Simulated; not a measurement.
## Molecular dynamics of C2H5GeN

- system: C2H5GeN
- method: RKS revPBE-d3bjatm/6-31G*

The geometry comes from this level: PBE0-D4/def2-TZVP. Figures and captions count atoms from 1; the log counts them from 0 in places.

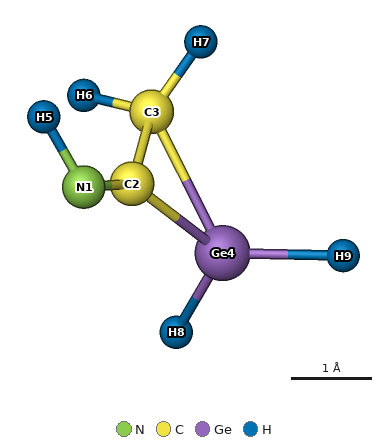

Fig. 1: The input geometry (ball-and-stick view, seen at a tilt; atoms are numbered from 1 in the order of the input). Sticks mark near contacts.

Input:
```yaml
crystal:
  periodic: [false, false, false]
  atoms:
    - {symbol: N, position_ang: [-1.012329, 0.884178, -1.521226]}
    - {symbol: C, position_ang: [-0.426620, 0.306473, -0.577686]}
    - {symbol: C, position_ang: [0.869952, 0.303653, 0.161675]}
    - {symbol: Ge, position_ang: [-0.453772, -1.029218, 0.814571]}
    - {symbol: H, position_ang: [-0.406566, 1.602571, -1.935924]}
    - {symbol: H, position_ang: [1.741275, -0.052067, -0.385518]}
    - {symbol: H, position_ang: [1.078195, 1.173975, 0.781651]}
    - {symbol: H, position_ang: [-0.178811, -2.494380, 0.490424]}
    - {symbol: H, position_ang: [-1.122923, -0.741384, 2.155032]}
basis:
  gaussian: {orbitals: "6-31G*"}
hamiltonian: {xc: {name: revPBE}, dispersion: d3bjatm}
md: {timestep: 0.5 fs, n_steps: 20, ensemble: nvt_nose_hoover, temperature: 1000, initial_velocities: maxwell_boltzmann, seed: 284}
```

Run as:
```bash
dft run in.yaml --threads 2 --pin off --events-out ev --progress --plain --max-ram 4352MiB
```

The program's output:
```
Functional definition: revPBE
  name "revPBE"
  cite "Zhang & Yang, Phys. Rev. Lett. 80, 890 (1998) doi:10.1103/PhysRevLett.80.890"
  cite "Perdew, Burke & Ernzerhof, Phys. Rev. Lett. 77, 3865 (1996) doi:10.1103/PhysRevLett.77.3865"
  parameter kappa = 1.245
  parameter beta = 0.06672455060314922
  exchange = pbe_x(kappa = kappa, mu = beta*pi^2/3)
  correlation = pbe_c(beta = beta)
1089 factors; their error is unknown
mean field evaluation 1: about -60138.7483 eV, gradient 6.4e1 eV
mean field evaluation 2: about -60065.6871 eV, gradient 1.6e2 eV
mean field evaluation 4: about -60146.7150 eV, gradient 2.6e1 eV
mean field evaluation 8: about -60148.2234 eV, gradient 2.0e-1 eV
mean field evaluation 16: about -60148.1734 eV, gradient 3.6e-4 eV
mean field -60148.17340274 eV, -2210.4046026545 hartree, gradient 1.7e-5 eV, S^2 0.000000; 0 other end points of the search recorded, 0 dependent functions left out
the calculation of the forces begins
reference -60148.17344664 eV, -2210.4046042678 hartree; 28, 28 occupied and 62, 62 virtual orbitals, 1089 factors
md step     0: t =     0.00 fs  T =  1000.0 K  F+E_penalty+E_count = -60148.61089639 eV  E_kin = 0.904820 eV  conserved = -60147.70607640 eV  (29 SCF iters)
these checks for a lower state are left out or cut short: starts, cluster_reference, orbital_swaps, neighbouring_geometries, increment
1089 factors; their error is unknown
mean field -60148.11754985 eV, -2210.4025500987 hartree, gradient 2.4e-5 eV, S^2 0.000000; 0 other end points of the search recorded, 0 dependent functions left out
[... from here on the field's lines of each further geometry are left out, up to the last ...]
md step     1: t =     0.50 fs  T =   939.5 K  F+E_penalty+E_count = -60148.55608620 eV  E_kin = 0.850057 eV  conserved = -60147.70602964 eV  (32 SCF iters, 3 dispersion substeps)
md step     2: t =     1.00 fs  T =   799.2 K  F+E_penalty+E_count = -60148.42651455 eV  E_kin = 0.723116 eV  conserved = -60147.70340161 eV  (32 SCF iters, 3 dispersion substeps)
md step     3: t =     1.50 fs  T =   628.1 K  F+E_penalty+E_count = -60148.26715706 eV  E_kin = 0.568284 eV  conserved = -60147.69888554 eV  (32 SCF iters, 3 dispersion substeps)
md step     4: t =     2.00 fs  T =   500.5 K  F+E_penalty+E_count = -60148.14824679 eV  E_kin = 0.452830 eV  conserved = -60147.69544474 eV  (32 SCF iters, 3 dispersion substeps)
md step     5: t =     2.50 fs  T =   470.5 K  F+E_penalty+E_count = -60148.12151631 eV  E_kin = 0.425728 eV  conserved = -60147.69584188 eV  (33 SCF iters, 3 dispersion substeps)
md step     6: t =     3.00 fs  T =   533.1 K  F+E_penalty+E_count = -60148.18159095 eV  E_kin = 0.482372 eV  conserved = -60147.69930984 eV  (33 SCF iters, 3 dispersion substeps)
md step     7: t =     3.50 fs  T =   634.1 K  F+E_penalty+E_count = -60148.27626055 eV  E_kin = 0.573703 eV  conserved = -60147.70270481 eV  (33 SCF iters, 3 dispersion substeps)
md step     8: t =     4.00 fs  T =   715.0 K  F+E_penalty+E_count = -60148.35084784 eV  E_kin = 0.646948 eV  conserved = -60147.70412263 eV  (33 SCF iters, 3 dispersion substeps)
md step     9: t =     4.50 fs  T =   745.4 K  F+E_penalty+E_count = -60148.37795242 eV  E_kin = 0.674487 eV  conserved = -60147.70378073 eV  (33 SCF iters, 3 dispersion substeps)
md step    10: t =     5.00 fs  T =   723.9 K  F+E_penalty+E_count = -60148.35722620 eV  E_kin = 0.654979 eV  conserved = -60147.70266354 eV  (33 SCF iters, 3 dispersion substeps)
md step    11: t =     5.50 fs  T =   664.3 K  F+E_penalty+E_count = -60148.30204980 eV  E_kin = 0.601081 eV  conserved = -60147.70148933 eV  (33 SCF iters, 3 dispersion substeps)
md step    12: t =     6.00 fs  T =   584.3 K  F+E_penalty+E_count = -60148.22857199 eV  E_kin = 0.528667 eV  conserved = -60147.70052806 eV  (33 SCF iters, 3 dispersion substeps)
md step    13: t =     6.50 fs  T =   499.4 K  F+E_penalty+E_count = -60148.15095590 eV  E_kin = 0.451907 eV  conserved = -60147.69977227 eV  (33 SCF iters, 3 dispersion substeps)
md step    14: t =     7.00 fs  T =   422.8 K  F+E_penalty+E_count = -60148.08087434 eV  E_kin = 0.382569 eV  conserved = -60147.69912405 eV  (33 SCF iters, 3 dispersion substeps)
md step    15: t =     7.50 fs  T =   365.7 K  F+E_penalty+E_count = -60148.02854449 eV  E_kin = 0.330921 eV  conserved = -60147.69853412 eV  (33 SCF iters, 3 dispersion substeps)
md step    16: t =     8.00 fs  T =   338.3 K  F+E_penalty+E_count = -60148.00320034 eV  E_kin = 0.306117 eV  conserved = -60147.69808511 eV  (33 SCF iters, 3 dispersion substeps)
md step    17: t =     8.50 fs  T =   348.0 K  F+E_penalty+E_count = -60148.01172032 eV  E_kin = 0.314840 eV  conserved = -60147.69798288 eV  (53 SCF iters, 3 dispersion substeps)
md step    18: t =     9.00 fs  T =   396.0 K  F+E_penalty+E_count = -60148.05549634 eV  E_kin = 0.358276 eV  conserved = -60147.69844273 eV  (33 SCF iters, 3 dispersion substeps)
md step    19: t =     9.50 fs  T =   474.2 K  F+E_penalty+E_count = -60148.12725121 eV  E_kin = 0.429081 eV  conserved = -60147.69954371 eV  (33 SCF iters, 3 dispersion substeps)
the calculation of the forces begins
reference -60147.77380007 eV, -2210.3899175271 hartree; 28, 28 occupied and 62, 62 virtual orbitals, 1089 factors
1089 factors; their error is unknown
mean field evaluation 192: about -60147.7738 eV, gradient 1.1e-5 eV
mean field -60147.77375636 eV, -2210.3899159208 hartree, gradient 1.1e-5 eV, S^2 0.000000; 1 other end points of the search recorded, 0 dependent functions left out
the calculation of the forces begins
reference -60147.77380007 eV, -2210.3899175271 hartree; 28, 28 occupied and 62, 62 virtual orbitals, 1089 factors
md step    20: t =    10.00 fs  T =   564.1 K  F+E_penalty+E_count = -60148.21000087 eV  E_kin = 0.510396 eV  conserved = -60147.70117247 eV  (52 SCF iters, 3 dispersion substeps)
```

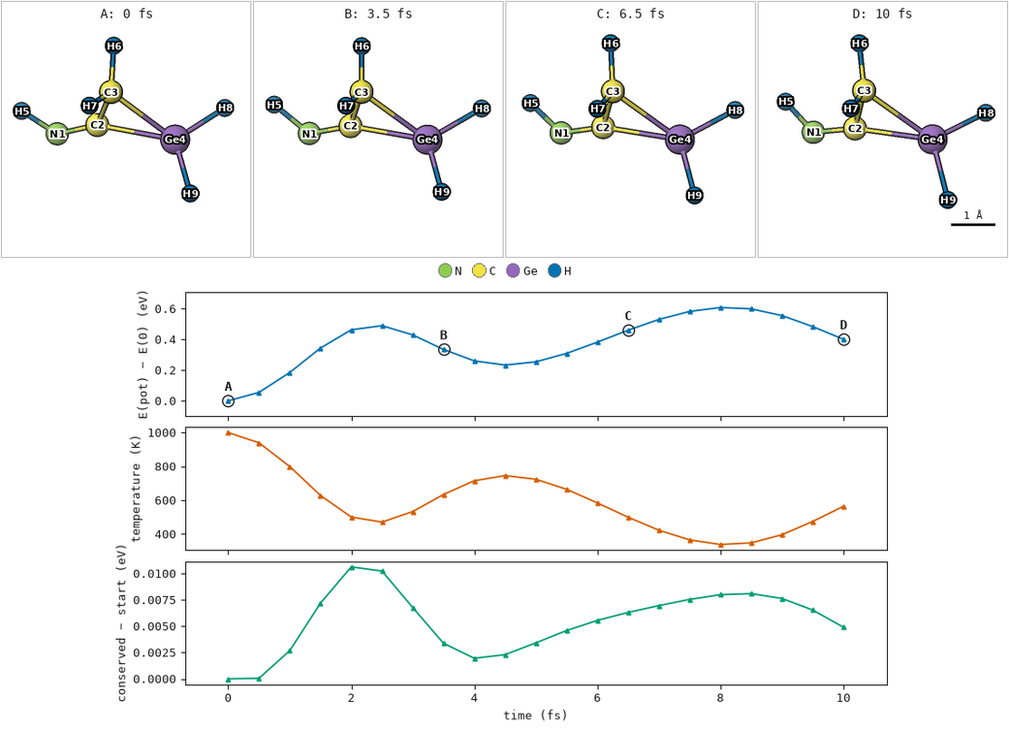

Fig. 2: Frames of the molecular dynamics (ball-and-stick, seen at a tilt) above the curves, on which the letters mark them. The trajectory kept here has 21 frames over 10 fs. The temperature starts at 1000 K, ranges from 338 to 1000 K and averages 489 K over the second half. The potential energy ends 0.401 eV above its first value. The conserved quantity stays within 0.011 eV. After an unweighted best fit of the last frame on the first, the root-mean-square displacement is 0.16 Å, and H6 has moved furthest (0.32 Å).

```
Total energy: -60148.21004458 eV, -2210.4059492173 hartree
Atom 0 at    -0.973542     0.894070    -1.540617 Å, force    -1.006311    -1.288167     0.392868 eV/Å
Atom 1 at    -0.476198     0.321127    -0.503749 Å, force    -0.281400     1.095164    -1.264619 eV/Å
Atom 2 at     0.878661     0.357291     0.080111 Å, force     1.119611     0.581627     2.279751 eV/Å
Atom 3 at    -0.454452    -1.041603     0.817201 Å, force    -0.624011     0.125810     1.747505 eV/Å
Atom 4 at    -0.197288     1.413500    -1.928403 Å, force     0.655046     1.103835    -0.592655 eV/Å
Atom 5 at     1.758961     0.140008    -0.574261 Å, force    -0.378171     0.088443     0.482162 eV/Å
Atom 6 at     1.079448     1.139562     0.945999 Å, force    -0.299892    -1.237690    -1.750497 eV/Å
Atom 7 at    -0.272834    -2.545755     0.604225 Å, force    -0.053174    -0.279239    -0.293752 eV/Å
Atom 8 at    -1.260103    -0.717440     2.228926 Å, force     0.868301    -0.189783    -1.000763 eV/Å
Dipole moment:     0.442987    -0.066497     0.204784 e Å
```

Trajectory as extended XYZ (Å, eV, eV/Å), 11 of the 21 frames kept, from step=0 to step=20:
```
9
Properties=species:S:1:pos:R:3:forces:R:3 step=0 time_fs=0.0 energy=-60148.61090 temperature=1000.0
N    -1.0123    0.8842   -1.5212   -1.2418   0.2594  -0.9832
C    -0.4266    0.3065   -0.5777    0.4638  -0.3095   0.5970
C     0.8700    0.3037    0.1617    0.2627   0.0608   0.0858
Ge   -0.4538   -1.0292    0.8146   -0.2520  -0.3460   0.2179
H    -0.4066    1.6026   -1.9359    0.3780   0.4158  -0.2231
H     1.7413   -0.0521   -0.3855    0.3384  -0.1222  -0.1683
H     1.0782    1.1740    0.7817    0.1088   0.3031   0.2315
H    -0.1788   -2.4944    0.4904    0.0744  -0.3244  -0.0623
H    -1.1229   -0.7414    2.1550   -0.1322   0.0630   0.3047
9
Properties=species:S:1:pos:R:3:forces:R:3 step=2 time_fs=1.0 energy=-60148.42651 temperature=799.2
N    -1.0092    0.8846   -1.5213   -0.4266   0.6732  -1.1534
C    -0.4293    0.3046   -0.5662    0.1424   0.0862   0.0684
C     0.8697    0.3144    0.1537   -0.7355  -2.4203  -1.3512
Ge   -0.4541   -1.0296    0.8151    0.2056  -0.9248  -0.4411
H    -0.3600    1.5986   -1.9538   -0.2871  -0.2772   0.2657
H     1.7233   -0.0243   -0.3962    0.8498  -0.3851  -0.5134
H     1.0635    1.1037    0.7570    0.6951   2.9165   2.1958
H    -0.1829   -2.5249    0.5034   -0.0097   0.1019  -0.0269
H    -1.1185   -0.7512    2.1158   -0.4339   0.2295   0.9560
9
Properties=species:S:1:pos:R:3:forces:R:3 step=4 time_fs=2.0 energy=-60148.14825 temperature=500.5
N    -1.0064    0.8854   -1.5221    0.2685   0.8293  -1.1572
C    -0.4318    0.3027   -0.5546   -0.2073   0.5122  -0.5075
C     0.8690    0.3233    0.1446   -1.2836  -4.1015  -2.4703
Ge   -0.4544   -1.0300    0.8156    0.5995  -1.4453  -0.9737
H    -0.3161    1.5922   -1.9692   -0.8107  -0.7266   0.6287
H     1.7134   -0.0002   -0.4118    1.1138  -0.5038  -0.6958
H     1.0554    1.0608    0.7531    1.0975   4.5983   3.6745
H    -0.1871   -2.5544    0.5162   -0.0837   0.4682  -0.0050
H    -1.1182   -0.7588    2.0857   -0.6939   0.3691   1.5062
9
Properties=species:S:1:pos:R:3:forces:R:3 step=6 time_fs=3.0 energy=-60148.18159 temperature=533.1
N    -1.0034    0.8868   -1.5238    0.7380   0.7329  -0.9959
C    -0.4346    0.3013   -0.5434   -0.5800   0.9131  -1.0826
C     0.8672    0.3290    0.1336   -0.7575  -3.1642  -1.5843
Ge   -0.4546   -1.0307    0.8159    0.8149  -1.8257  -1.1889
H    -0.2798    1.5789   -1.9787   -1.1115  -0.8963   0.8130
H     1.7138    0.0192   -0.4338    1.0130  -0.4366  -0.6152
H     1.0574    1.0601    0.7829    0.8333   3.5007   2.8863
H    -0.1921   -2.5795    0.5289   -0.1424   0.7367   0.0003
H    -1.1244   -0.7629    2.0698   -0.8078   0.4394   1.7672
9
Properties=species:S:1:pos:R:3:forces:R:3 step=8 time_fs=4.0 energy=-60148.35085 temperature=715.0
N    -0.9999    0.8887   -1.5261    0.9480   0.4455  -0.7135
C    -0.4377    0.3006   -0.5331   -0.9351   1.2483  -1.5914
C     0.8649    0.3322    0.1214    0.4505  -1.0095   0.4583
Ge   -0.4547   -1.0315    0.8161    0.7952  -2.0074  -0.9928
H    -0.2540    1.5572   -1.9805   -1.1760  -0.8185   0.8186
H     1.7238    0.0345   -0.4616    0.5938  -0.2287  -0.2936
H     1.0671    1.0921    0.8395    0.2184   1.0564   0.6886
H    -0.1984   -2.5976    0.5416   -0.1819   0.8956  -0.0098
H    -1.1382   -0.7629    2.0705   -0.7130   0.4182   1.6356
9
Properties=species:S:1:pos:R:3:forces:R:3 step=10 time_fs=5.0 energy=-60148.35723 temperature=723.9
N    -0.9957    0.8909   -1.5289    0.8662   0.0004  -0.3375
C    -0.4417    0.3009   -0.5241   -1.2119   1.4932  -1.9706
C     0.8629    0.3346    0.1096    1.5911   0.4627   1.9628
Ge   -0.4547   -1.0327    0.8162    0.5784  -1.9801  -0.4662
H    -0.2393    1.5279   -1.9746   -0.9834  -0.5121   0.6453
H     1.7394    0.0477   -0.4921    0.0410   0.0194   0.1343
H     1.0790    1.1346    0.9029   -0.2433  -0.7498  -1.1118
H    -0.2065   -2.6072    0.5542   -0.2006   0.9458  -0.0331
H    -1.1588   -0.7589    2.0868   -0.4376   0.3205   1.1767
9
Properties=species:S:1:pos:R:3:forces:R:3 step=12 time_fs=6.0 energy=-60148.22857 temperature=584.3
N    -0.9910    0.8931   -1.5319    0.4549  -0.5868   0.1209
C    -0.4466    0.3024   -0.5166   -1.3597   1.6318  -2.1819
C     0.8622    0.3373    0.0993    2.3387   1.0791   2.6530
Ge   -0.4547   -1.0341    0.8162    0.2636  -1.7762   0.1966
H    -0.2338    1.4937   -1.9626   -0.5028   0.0102   0.2921
H     1.7554    0.0610   -0.5213   -0.4468   0.2172   0.5169
H     1.0887    1.1706    0.9563   -0.4711  -1.6513  -2.1000
H    -0.2165   -2.6079    0.5664   -0.1991   0.8901  -0.0679
H    -1.1835   -0.7519    2.1142   -0.0777   0.1859   0.5702
9
Properties=species:S:1:pos:R:3:forces:R:3 step=14 time_fs=7.0 energy=-60148.08087 temperature=422.8
N    -0.9860    0.8948   -1.5349   -0.2457  -1.2418   0.6077
C    -0.4526    0.3052   -0.5109   -1.3456   1.6559  -2.2096
C     0.8633    0.3409    0.0911    2.6399   1.2409   2.8669
Ge   -0.4546   -1.0358    0.8162   -0.0539  -1.4350   0.8152
H    -0.2330    1.4597   -1.9479    0.2186   0.6715  -0.1917
H     1.7672    0.0764   -0.5457   -0.7539   0.3224   0.7647
H     1.0940    1.1911    0.9898   -0.5504  -1.9966  -2.5266
H    -0.2283   -2.6001    0.5781   -0.1797   0.7302  -0.1133
H    -1.2089   -0.7431    2.1470    0.2707   0.0526  -0.0134
9
Properties=species:S:1:pos:R:3:forces:R:3 step=16 time_fs=8.0 energy=-60148.00320 temperature=338.3
N    -0.9811    0.8958   -1.5374   -0.9739  -1.7415   0.9493
C    -0.4596    0.3093   -0.5070   -1.1538   1.5664  -2.0531
C     0.8666    0.3454    0.0852    2.5197   1.2143   2.8677
Ge   -0.4545   -1.0376    0.8164   -0.3178  -0.9845   1.2906
H    -0.2301    1.4321   -1.9350    0.9087   1.2436  -0.6355
H     1.7720    0.0947   -0.5629   -0.8433   0.3293   0.8461
H     1.0941    1.1926    0.9994   -0.5461  -2.0392  -2.6166
H    -0.2419   -2.5853    0.5886   -0.1455   0.4694  -0.1680
H    -1.2319   -0.7337    2.1799    0.5522  -0.0578  -0.4806
9
Properties=species:S:1:pos:R:3:forces:R:3 step=18 time_fs=9.0 energy=-60148.05550 temperature=396.0
N    -0.9769    0.8955   -1.5393   -1.2903  -1.7833   0.9014
C    -0.4676    0.3147   -0.5047   -0.7884   1.3729  -1.7272
C     0.8718    0.3509    0.0816    2.0076   1.0477   2.7217
Ge   -0.4544   -1.0396    0.8167   -0.5084  -0.4505   1.5969
H    -0.2188    1.4162   -1.9280    1.1169   1.4175  -0.7959
H     1.7688    0.1162   -0.5721   -0.7130   0.2463   0.7519
H     1.0890    1.1747    0.9841   -0.4731  -1.8336  -2.4129
H    -0.2569   -2.5661    0.5975   -0.1011   0.1212  -0.2296
H    -1.2495   -0.7249    2.2082    0.7499  -0.1383  -0.8063
9
Properties=species:S:1:pos:R:3:forces:R:3 step=20 time_fs=10.0 energy=-60148.21000 temperature=564.1
N    -0.9735    0.8941   -1.5406   -1.0063  -1.2882   0.3929
C    -0.4762    0.3211   -0.5037   -0.2814   1.0952  -1.2646
C     0.8787    0.3573    0.0801    1.1196   0.5816   2.2798
Ge   -0.4545   -1.0416    0.8172   -0.6240   0.1258   1.7475
H    -0.1973    1.4135   -1.9284    0.6550   1.1038  -0.5927
H     1.7590    0.1400   -0.5743   -0.3782   0.0884   0.4822
H     1.0794    1.1396    0.9460   -0.2999  -1.2377  -1.7505
H    -0.2728   -2.5458    0.6042   -0.0532  -0.2792  -0.2938
H    -1.2601   -0.7174    2.2289    0.8683  -0.1898  -1.0008
```

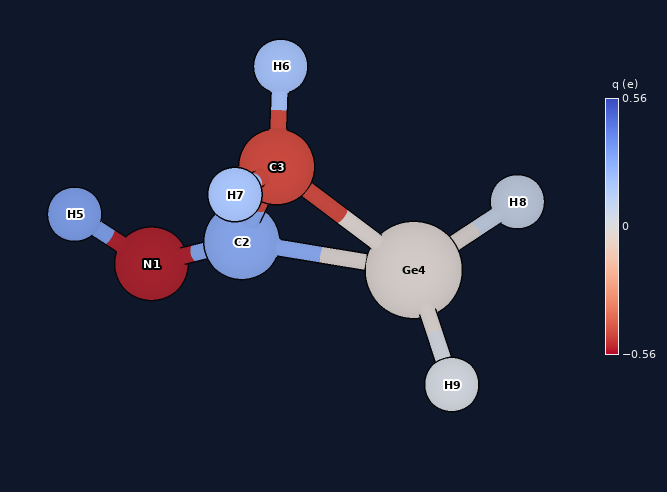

Fig. 3: Mulliken charges, as the colour of each atom (ball-and-stick view, seen at a tilt; atoms are numbered from 1 in the order of the input). By element: N −0.53, C −0.46 to +0.26, Ge −0.02 and H +0.02 to +0.28 e.

Key numbers:

- outcome: finished
- mean temperature over the second half: 489 K
- trajectory: 20 steps, 10 fs
- ensemble: nvt_nose_hoover
- temperature in the input: 1000 K
- time step: 0.5 fs
- potential energy (last step): −60148.2100 eV
- mean-field energy (last step): −60147.7738 eV
- dispersion energy (last step): −0.4362 eV
- SCF solution under orbital rotations (last step): stable
- largest force (length of the vector) (last step): 2.606 eV/Å
- dipole moment (last step): 2.37 D
- hardware: 2 threads of AMD EPYC, 23 GiB of memory available, shared host
- wall time: 28 s (CPU time 54 s)
- peak memory: 0.19 GiB

Remarks:

So short a trajectory is not equilibrated. The temperature stays far from the 1000 K of the thermostat over the second half: the run isn't equilibrated.
